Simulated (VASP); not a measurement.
# Gap, carriers and strain in ZnO, part 6 of 10

Aim: the gap of ZnO, the masses at its band edges and their response to strain. The start is a cell from a database of measured crystal structures.

VASP 6.6.1, plane waves and PAW; the level of theory is named at each step.

So far, least gap on mesh and path (eV): step 3 (bands on a dense mesh, PBE) 0.787; step 5 (bands with spin-orbit coupling, PBE, spin-orbit coupling) 0.770; step 8 (bands on the mesh of the strain series, PBE) 0.787.

## (9) Strained cell, atoms relaxed, strain hydrostatic -0.5 %

Level of this step: PBE; plane waves and PAW (Zn, O) (VASP).

Strain can move atoms inside the cell where symmetry leaves them free, so a relaxation comes before the gap is read.

File INCAR:

```
SYSTEM = ZnO
PREC = Accurate
ENCUT = 520
EDIFF = 1E-06
NELM = 100
ISMEAR = 0
SIGMA = 0.02
LREAL = .FALSE.
ALGO = Normal
GGA = PE
NBANDS = 24
LORBIT = 11
LWAVE = .FALSE.
LCHARG = .FALSE.
KPAR = 4
IBRION = 2
NSW = 30
ISIF = 2
EDIFFG = -0.003
```

File POSCAR:

```
ZnO
1.0
    3.2330614600      0.0000000000      0.0000000000
   -1.6165307300      2.7999130850      0.0000000000
    0.0000000000      0.0000000000      5.1796804550
Zn O
2 2
Direct
    0.3333330000      0.6666670000      0.4989739082
    0.6666670000      0.3333330000      0.9989739082
    0.6666670000      0.3333330000      0.3800360918
    0.3333330000      0.6666670000      0.8800360918
```

File KPOINTS:

```
Automatic mesh
0
Gamma
10 10 6
0 0 0
```

The projector-augmented-wave data sets are Zn and O (PBE family, release 64).

Command:

```sh
> mpirun -np 4 vasp_std
```

The log of the run:

```text
[... set-up lines as in an earlier step ...]
 entering main loop
       N       E                     dE             d eps       ncg     rms          rms(c)
DAV:   1     0.285151902022E+03    0.28515E+03   -0.18639E+04  2712   0.220E+03
DAV:   2     0.705504924934E+01   -0.27810E+03   -0.26406E+03  2888   0.426E+02
DAV:   3    -0.205976978597E+02   -0.27653E+02   -0.27429E+02  3112   0.140E+02
DAV:   4    -0.210316216612E+02   -0.43392E+00   -0.43366E+00  3064   0.186E+01
DAV:   5    -0.210341603988E+02   -0.25387E-02   -0.25387E-02  3120   0.138E+00    0.151E+01
DAV:   6    -0.176306228364E+02    0.34035E+01   -0.88772E+00  4504   0.662E+01    0.929E+00
DAV:   7    -0.178203159330E+02   -0.18969E+00   -0.27674E+00  2736   0.182E+01    0.550E+00
DAV:   8    -0.178358123855E+02   -0.15496E-01   -0.60264E-01  4096   0.798E+00    0.167E+00
DAV:   9    -0.177828917902E+02    0.52921E-01   -0.12900E-01  4096   0.681E+00    0.311E-01
DAV:  10    -0.177859783898E+02   -0.30866E-02   -0.44981E-02  2744   0.148E+00    0.148E-01
DAV:  11    -0.177859533916E+02    0.24998E-04   -0.99752E-04  3808   0.377E-01    0.312E-02
DAV:  12    -0.177860115890E+02   -0.58197E-04   -0.88492E-05  3192   0.139E-01    0.313E-02
DAV:  13    -0.177860060725E+02    0.55165E-05   -0.24464E-05  3640   0.111E-01    0.105E-02
DAV:  14    -0.177860055703E+02    0.50225E-06   -0.10218E-05  3056   0.386E-02    0.390E-03
DAV:  15    -0.177860050825E+02    0.48776E-06   -0.10849E-06  1848   0.102E-02
   1 F= -.17786005E+02 E0= -.17786005E+02  d E =-.177860E+02
 curvature:   0.00 expect dE= 0.000E+00 dE for cont linesearch  0.000E+00
 trial: gam= 0.00000 g(F)=  0.819E-07 g(S)=  0.000E+00 ort = 0.000E+00 (trialstep = 0.100E+01)
 search vector abs. value=  0.820E-07
 reached required accuracy - stopping structural energy minimisation
```

Run time: 13 s. Hardware: 4 MPI ranks of Intel Xeon Platinum 8259CL at 2.50GHz (Skylake/Cascade Lake), shared host; peak memory 0.74 GiB.

Parts of OUTCAR (step 9):

```text
   ENCUT  =  520.0 eV  38.22 Ry    6.18 a.u.   6.01  6.01  9.63*2*pi/ulx,y,z

   NELECT =      36.0000    total number of electrons

 E-fermi :   1.4932

 k-point     1 :       0.0000    0.0000    0.0000
  band No.  band energies     occupation
    ...
     14       0.5326      2.00000
     15       0.5326      2.00000
     16       1.2521      2.00000
     17       1.3439      2.00000
     18       1.3439      2.00000
     19       2.1531      0.00000
     20       6.5936      0.00000
     21       9.6438      0.00000
     22      14.2594      0.00000
     23      14.2594      0.00000
    ...

  Total        2.4094978      2.4094974      2.6015486      0.0000000      0.0000000      0.0000000
  in kB       82.3333231     82.3333071     88.8957613      0.0000000      0.0000000      0.0000000
  external PRESSURE =      84.5207972 kB  Pullay stress =       0.0000000 kB

 POSITION                                       TOTAL-FORCE (eV/Angst)
 -----------------------------------------------------------------------------------
     -0.00000      1.86661      2.58453        -0.000000     -0.000000     -0.000652
      1.61653      0.93330      5.17437         0.000000      0.000000     -0.000652
      1.61653      0.93330      1.96847         0.000000     -0.000000      0.000652
     -0.00000      1.86661      4.55831        -0.000000      0.000000      0.000652
 -----------------------------------------------------------------------------------
    total drift:                                0.000407     -0.000234     -0.002276

  FREE ENERGIE OF THE ION-ELECTRON SYSTEM (eV)
  ---------------------------------------------------
  free  energy   TOTEN  =       -17.7860050825 eV

  energy  without entropy=      -17.7860050825  energy(sigma->0) =      -17.78600508

[... 5 parts as in an earlier step ...]

[... 12 further parts left out ...]
```

No atom moved by 0.005 Å in the relaxation.

This step gave:

| Property | Result |
| --- | --- |
| bands | 24 |
| free energy (TOTEN) | -17.79 eV |
| Fermi energy | 1.493 eV |
| pressure | 8.452 GPa |
| gap on the k-mesh | 0.8092 eV |
| least direct gap on the k-mesh | 0.8092 eV |

## (10) Bands of the strained cell, strain hydrostatic -0.5 %

The gap is read at the strained, relaxed geometry.

INCAR: that of step 9 with these lines changed.

```diff
@@ -10,3 +10,3 @@
 GGA = PE
-NBANDS = 24
+NBANDS = 32
 LORBIT = 11
@@ -15,5 +15,2 @@
 KPAR = 4
-IBRION = 2
-NSW = 30
 ISIF = 2
-EDIFFG = -0.003
```

POSCAR is that of step 9.

KPOINTS is that of step 9.

File KPOINTS_OPT:

```
Line mode
16
Line-mode
Reciprocal
  0.00000000   0.00000000   0.00000000 GAMMA
  0.50000000   0.00000000   0.00000000 M

  0.50000000   0.00000000   0.00000000 M
  0.33333333   0.33333333   0.00000000 K

  0.33333333   0.33333333   0.00000000 K
  0.00000000   0.00000000   0.00000000 GAMMA

  0.00000000   0.00000000   0.00000000 GAMMA
  0.00000000   0.00000000   0.50000000 A

  0.00000000   0.00000000   0.50000000 A
  0.50000000   0.00000000   0.50000000 L

  0.50000000   0.00000000   0.50000000 L
  0.33333333   0.33333333   0.50000000 H

  0.33333333   0.33333333   0.50000000 H
  0.00000000   0.00000000   0.50000000 A

  0.50000000   0.00000000   0.50000000 L
  0.50000000   0.00000000   0.00000000 M

  0.33333333   0.33333333   0.00000000 K
  0.33333333   0.33333333   0.50000000 H
```

Command:

```sh
> mpirun -np 4 vasp_std
```

The log of the run:

```text
[... set-up lines as in an earlier step ...]
 entering main loop
       N       E                     dE             d eps       ncg     rms          rms(c)
DAV:   1     0.306251387937E+03    0.30625E+03   -0.17010E+04  3792   0.163E+03
DAV:   2     0.128123265685E+02   -0.29344E+03   -0.26637E+03  3608   0.383E+02
DAV:   3    -0.204298413738E+02   -0.33242E+02   -0.32727E+02  4280   0.120E+02
DAV:   4    -0.210319108662E+02   -0.60207E+00   -0.60155E+00  3904   0.169E+01
DAV:   5    -0.210341701222E+02   -0.22593E-02   -0.22592E-02  4248   0.109E+00    0.151E+01
DAV:   6    -0.176136248089E+02    0.34205E+01   -0.37795E+00  5456   0.497E+01    0.922E+00
DAV:   7    -0.178256168810E+02   -0.21199E+00   -0.28608E+00  3968   0.138E+01    0.548E+00
DAV:   8    -0.178221802074E+02    0.34367E-02   -0.33814E-01  4696   0.486E+00    0.159E+00
DAV:   9    -0.177845967783E+02    0.37583E-01   -0.52892E-02  5184   0.433E+00    0.292E-01
DAV:  10    -0.177858262367E+02   -0.12295E-02   -0.21742E-02  3944   0.951E-01    0.998E-02
DAV:  11    -0.177859799826E+02   -0.15375E-03   -0.41441E-04  4032   0.302E-01    0.382E-02
DAV:  12    -0.177860033624E+02   -0.23380E-04   -0.97029E-05  4240   0.263E-01    0.200E-02
DAV:  13    -0.177860069071E+02   -0.35447E-05   -0.27474E-05  4216   0.941E-02    0.125E-02
DAV:  14    -0.177860053521E+02    0.15550E-05   -0.96863E-06  4248   0.236E-02    0.140E-03
DAV:  15    -0.177860051738E+02    0.17825E-06   -0.46733E-07  2264   0.483E-03
   1 F= -.17786005E+02 E0= -.17786005E+02  d E =-.232925E-32
 Start KPOINTS_OPT (optional k-point list driver)
k-point batch [1-56\144]
       N       E                     dE             ncg
DAV:   1     0.936193506315E+04   -0.37219E+05     3768
DAV:   2    -0.641371179061E+04   -0.15776E+05     3616
DAV:   3    -0.816260116486E+04   -0.17489E+04     4296
DAV:   4    -0.819568835841E+04   -0.33087E+02     3888
DAV:   5    -0.819579756482E+04   -0.10921E+00     4336
DAV:   6    -0.819579815845E+04   -0.59363E-03     3872
DAV:   7    -0.819579816313E+04   -0.46757E-05     3720
DAV:   8    -0.819579816324E+04   -0.10756E-06     2656
[...]
k-point batch [113-144\144]
       N       E                     dE             ncg
DAV:   1     0.336782584870E+05   -0.42105E+05     2144
DAV:   2     0.244781617960E+05   -0.92001E+04     2056
DAV:   3     0.234665721868E+05   -0.10116E+04     2480
DAV:   4     0.234484440109E+05   -0.18128E+02     2200
DAV:   5     0.234483858039E+05   -0.58207E-01     2504
DAV:   6     0.234483854631E+05   -0.34080E-03     2216
DAV:   7     0.234483854603E+05   -0.28309E-05     2144
DAV:   8     0.234483854602E+05   -0.59299E-07     1448
```

The job ended after 31 s (4 MPI ranks; peak memory 0.96 GiB).

Parts of OUTCAR (step 10):

```text
   NELECT =      36.0000    total number of electrons

 E-fermi :   1.5051

 k-point     1 :       0.0000    0.0000    0.0000
  band No.  band energies     occupation
    ...
     14       0.5327      2.00000
     15       0.5327      2.00000
     16       1.2522      2.00000
     17       1.3440      2.00000
     18       1.3440      2.00000
     19       2.1531      0.00000
     20       6.5936      0.00000
     21       9.6438      0.00000
     22      14.2594      0.00000
     23      14.2594      0.00000
    ...

  Total        2.4004063      2.4004058      2.5924520      0.0000000      0.0000000      0.0000000
  in kB       82.0226608     82.0226449     88.5849257      0.0000000      0.0000000      0.0000000
  external PRESSURE =      84.2100772 kB  Pullay stress =       0.0000000 kB

 POSITION                                       TOTAL-FORCE (eV/Angst)
 -----------------------------------------------------------------------------------
     -0.00000      1.86661      2.58453        -0.000000      0.000000     -0.000621
      1.61653      0.93330      5.17437        -0.000000      0.000000     -0.000621
      1.61653      0.93330      1.96847        -0.000000      0.000000      0.000621
     -0.00000      1.86661      4.55831         0.000000     -0.000000      0.000621
 -----------------------------------------------------------------------------------
    total drift:                                0.000407     -0.000234     -0.002366

  FREE ENERGIE OF THE ION-ELECTRON SYSTEM (eV)
  ---------------------------------------------------
  free  energy   TOTEN  =       -17.7860051738 eV

  energy  without entropy=      -17.7860051738  energy(sigma->0) =      -17.78600517

[... 10 parts as in an earlier step ...]

[... 7 further parts left out ...]
```

This step gave:

```yaml
bands: 32
fermi_energy: 1.505 eV
pressure: 8.421 GPa
least_gap_on_mesh_and_path: 0.8090 eV
least_direct_gap_on_mesh_and_path: 0.8091 eV
```

Electronic bands along the path, in eV, zero at the valence-band top; v1 is the highest filled band, c1 the lowest empty one:

```tsv
point	v4	v3	v2	v1	c1	c2	c3
Γ	-0.81	-0.09	0.00	0.00	0.81	5.25	8.30
M	-2.86	-2.33	-1.30	-0.87	5.84	6.88	7.64
K	-3.54	-1.94	-1.94	-1.78	7.72	7.77	7.77
Γ	-0.81	-0.09	0.00	0.00	0.81	5.25	8.30
A	-0.40	-0.40	-0.40	-0.40	3.49	3.49	10.16
L	-1.55	-1.55	-1.38	-1.38	5.74	5.74	8.51
H	-2.75	-2.75	-1.25	-1.25	8.04	8.04	8.07
A	-0.40	-0.40	-0.40	-0.40	3.49	3.49	10.16
jump to L	-1.55	-1.55	-1.38	-1.38	5.74	5.74	8.51
M	-2.86	-2.33	-1.30	-0.87	5.84	6.88	7.64
jump to K	-3.54	-1.94	-1.94	-1.78	7.72	7.77	7.77
H	-2.75	-2.75	-1.25	-1.25	8.04	8.04	8.07
```

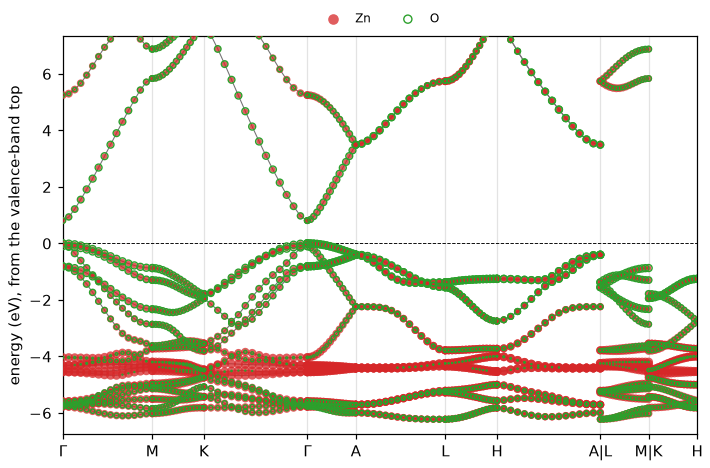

Electronic bands along the path; dots are coloured as in the legend, and their area grows with the weight.

For the least gap on mesh and path, step 8 gave 0.787 eV; this run, with strain hydrostatic -0.5 %, gives 0.809 eV.

## (11) Strained cell, atoms relaxed, strain hydrostatic 0.5 %

INCAR: that of step 10 with these lines changed.

```diff
@@ -10,3 +10,3 @@
 GGA = PE
-NBANDS = 32
+NBANDS = 24
 LORBIT = 11
@@ -15,2 +15,5 @@
 KPAR = 4
+IBRION = 2
+NSW = 30
 ISIF = 2
+EDIFFG = -0.003
```

File POSCAR:

```
ZnO
1.0
    3.2655545400      0.0000000000      0.0000000000
   -1.6327772700      2.8280529150      0.0000000000
    0.0000000000      0.0000000000      5.2317375450
Zn O
2 2
Direct
    0.3333330000      0.6666670000      0.4989739082
    0.6666670000      0.3333330000      0.9989739082
    0.6666670000      0.3333330000      0.3800360918
    0.3333330000      0.6666670000      0.8800360918
```

KPOINTS is that of step 10.

Command:

```sh
> mpirun -np 4 vasp_std
```

The log of the run:

```text
[... set-up lines as in an earlier step ...]
 entering main loop
       N       E                     dE             d eps       ncg     rms          rms(c)
DAV:   1     0.288891759686E+03    0.28889E+03   -0.18577E+04  2704   0.216E+03
DAV:   2     0.825639111662E+01   -0.28064E+03   -0.26588E+03  2872   0.428E+02
DAV:   3    -0.206174641215E+02   -0.28874E+02   -0.28636E+02  3192   0.142E+02
DAV:   4    -0.210838785153E+02   -0.46641E+00   -0.46618E+00  3008   0.191E+01
[...]
DAV:  13    -0.178412272731E+02    0.12644E-05   -0.12376E-05  3288   0.588E-02    0.122E-02
DAV:  14    -0.178412252808E+02    0.19923E-05   -0.80840E-06  3200   0.279E-02    0.355E-03
DAV:  15    -0.178412248978E+02    0.38307E-06   -0.66120E-07  1552   0.999E-03
   1 F= -.17841225E+02 E0= -.17841225E+02  d E =-.178412E+02
[...]
reached required accuracy - stopping structural energy minimisation
```

Wall time 13 s (4 MPI ranks); peak memory 0.74 GiB; 48 s of CPU time.

Parts of OUTCAR (step 11):

```text
  Total        1.0643824      1.0643822      1.2791292      0.0000000      0.0000000      0.0000000
  in kB       35.2953791     35.2953723     42.4164765      0.0000000      0.0000000      0.0000000
  external PRESSURE =      37.6690760 kB  Pullay stress =       0.0000000 kB

 POSITION                                       TOTAL-FORCE (eV/Angst)
 -----------------------------------------------------------------------------------
     -0.00000      1.88537      2.61050         0.000000     -0.000000      0.002329
      1.63278      0.94268      5.22637        -0.000000      0.000000      0.002329
      1.63278      0.94268      1.98825         0.000000     -0.000000     -0.002329
     -0.00000      1.88537      4.60412         0.000000      0.000000     -0.002329
 -----------------------------------------------------------------------------------
    total drift:                                0.000418     -0.000242     -0.001621

  FREE ENERGIE OF THE ION-ELECTRON SYSTEM (eV)
  ---------------------------------------------------
  free  energy   TOTEN  =       -17.8412248978 eV

  energy  without entropy=      -17.8412248978  energy(sigma->0) =      -17.84122490

[... 2 parts as in an earlier step ...]

[... 2 further parts left out ...]
[key lines of the parts left out:]
E-fermi :   1.2155
```

No atom moved by 0.005 Å in the relaxation.

## (12) Bands of the strained cell, strain hydrostatic 0.5 %

INCAR: that of step 11 with these lines changed.

```diff
@@ -10,3 +10,3 @@
 GGA = PE
-NBANDS = 24
+NBANDS = 32
 LORBIT = 11
@@ -15,5 +15,2 @@
 KPAR = 4
-IBRION = 2
-NSW = 30
 ISIF = 2
-EDIFFG = -0.003
```

POSCAR is that of step 11.

KPOINTS is that of step 11.

KPOINTS_OPT is that of step 10.

Command:

```sh
> mpirun -np 4 vasp_std
```

The log of the run:

```text
[... set-up lines as in an earlier step ...]
 entering main loop
       N       E                     dE             d eps       ncg     rms          rms(c)
DAV:   1     0.315180900612E+03    0.31518E+03   -0.16914E+04  3696   0.163E+03
DAV:   2     0.150912294136E+02   -0.30009E+03   -0.27155E+03  3600   0.386E+02
DAV:   3    -0.204098075477E+02   -0.35501E+02   -0.34920E+02  4312   0.123E+02
DAV:   4    -0.210840995772E+02   -0.67429E+00   -0.67371E+00  3928   0.178E+01
[...]
DAV:  13    -0.178412264525E+02   -0.50729E-05   -0.30342E-05  4096   0.957E-02    0.126E-02
DAV:  14    -0.178412251570E+02    0.12955E-05   -0.10808E-05  4168   0.241E-02    0.148E-03
DAV:  15    -0.178412249866E+02    0.17047E-06   -0.39044E-07  2456   0.441E-03
   1 F= -.17841225E+02 E0= -.17841225E+02  d E =-.741633E-28
 Start KPOINTS_OPT (optional k-point list driver)
k-point batch [1-56\144]
       N       E                     dE             ncg
DAV:   1     0.932978105645E+04   -0.36443E+05     3728
DAV:   2    -0.671841673507E+04   -0.16048E+05     3624
DAV:   3    -0.851241561243E+04   -0.17940E+04     4272
DAV:   4    -0.854603554726E+04   -0.33620E+02     3944
DAV:   5    -0.854614838103E+04   -0.11283E+00     4320
DAV:   6    -0.854614900500E+04   -0.62397E-03     3984
DAV:   7    -0.854614901000E+04   -0.50006E-05     3768
DAV:   8    -0.854614901012E+04   -0.11178E-06     2664
[...]
k-point batch [113-144\144]
       N       E                     dE             ncg
DAV:   1     0.327666312167E+05   -0.40469E+05     2120
DAV:   2     0.234879415709E+05   -0.92787E+04     2064
DAV:   3     0.224186494719E+05   -0.10693E+04     2464
DAV:   4     0.223981132091E+05   -0.20536E+02     2208
DAV:   5     0.223980474418E+05   -0.65767E-01     2480
DAV:   6     0.223980470661E+05   -0.37571E-03     2264
DAV:   7     0.223980470630E+05   -0.31021E-05     2144
DAV:   8     0.223980470630E+05   -0.62744E-07     1464
```

Wall time 32 s (4 MPI ranks); peak memory 1 GiB; 2.1 min of CPU time.

OUTCAR, selected parts (step 12):

```text
  Total        1.0594336      1.0594334      1.2743058      0.0000000      0.0000000      0.0000000
  in kB       35.1312735     35.1312667     42.2565289      0.0000000      0.0000000      0.0000000
  external PRESSURE =      37.5063564 kB  Pullay stress =       0.0000000 kB

 POSITION                                       TOTAL-FORCE (eV/Angst)
 -----------------------------------------------------------------------------------
     -0.00000      1.88537      2.61050        -0.000000      0.000000      0.002366
      1.63278      0.94268      5.22637         0.000000      0.000000      0.002366
      1.63278      0.94268      1.98825         0.000000      0.000000     -0.002366
     -0.00000      1.88537      4.60412        -0.000000     -0.000000     -0.002366
 -----------------------------------------------------------------------------------
    total drift:                                0.000418     -0.000242     -0.001730

  FREE ENERGIE OF THE ION-ELECTRON SYSTEM (eV)
  ---------------------------------------------------
  free  energy   TOTEN  =       -17.8412249866 eV

  energy  without entropy=      -17.8412249866  energy(sigma->0) =      -17.84122499

[... 2 parts as in an earlier step ...]

[... 1 further part left out ...]
[key lines of the parts left out:]
E-fermi :   1.2180
```

The electronic bands at the labelled points (eV, zero at the valence-band top; v1 is the highest filled band, c1 the lowest empty one):

```tsv
point	v4	v3	v2	v1	c1	c2	c3
Γ	-0.78	-0.08	0.00	0.00	0.77	5.14	8.20
M	-2.77	-2.23	-1.25	-0.83	5.71	6.84	7.61
K	-3.50	-1.87	-1.87	-1.71	7.59	7.59	7.72
Γ	-0.78	-0.08	0.00	0.00	0.77	5.14	8.20
A	-0.38	-0.38	-0.38	-0.38	3.42	3.42	10.04
L	-1.49	-1.49	-1.32	-1.32	5.69	5.69	8.34
H	-2.66	-2.66	-1.19	-1.19	7.92	7.92	8.00
A	-0.38	-0.38	-0.38	-0.38	3.42	3.42	10.04
jump to L	-1.49	-1.49	-1.32	-1.32	5.69	5.69	8.34
M	-2.77	-2.23	-1.25	-0.83	5.71	6.84	7.61
jump to K	-3.50	-1.87	-1.87	-1.71	7.59	7.59	7.72
H	-2.66	-2.66	-1.19	-1.19	7.92	7.92	8.00
```

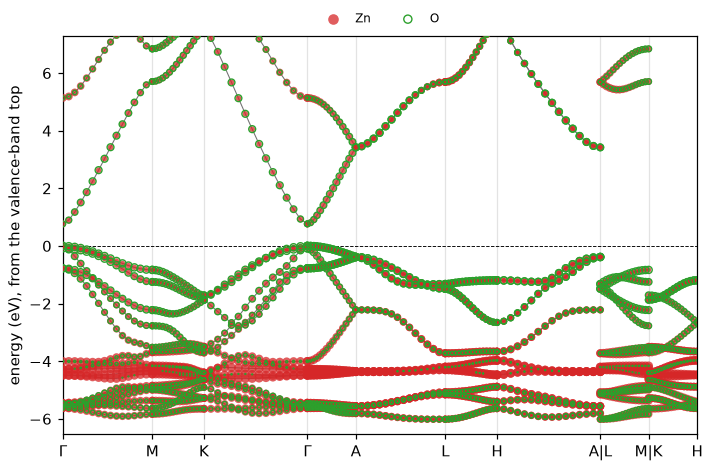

Electronic bands along the path; dots are coloured as in the legend, and their area grows with the weight.

For the least gap on mesh and path, step 8 gave 0.787 eV; this run, with strain hydrostatic 0.5 %, gives 0.765 eV.

[end of part 6 of 10]

[Lines on the potential files, build, host, timing and source positions are cut from VASP's logs without a mark.]

[Logs are printed without paths, hosts, clocks, repeated set-up lines and the standing remarks that a program may print on its own settings, such as how far it seeks lower states.]

[Hosts, paths, dates, database ids (printed as entryN), source tags and the programs' standing remarks are cut or masked in the printed files.]

[In band tables of VASP the shares of atoms and orbitals are scaled to a sum of 1 inside the atoms' spheres.]
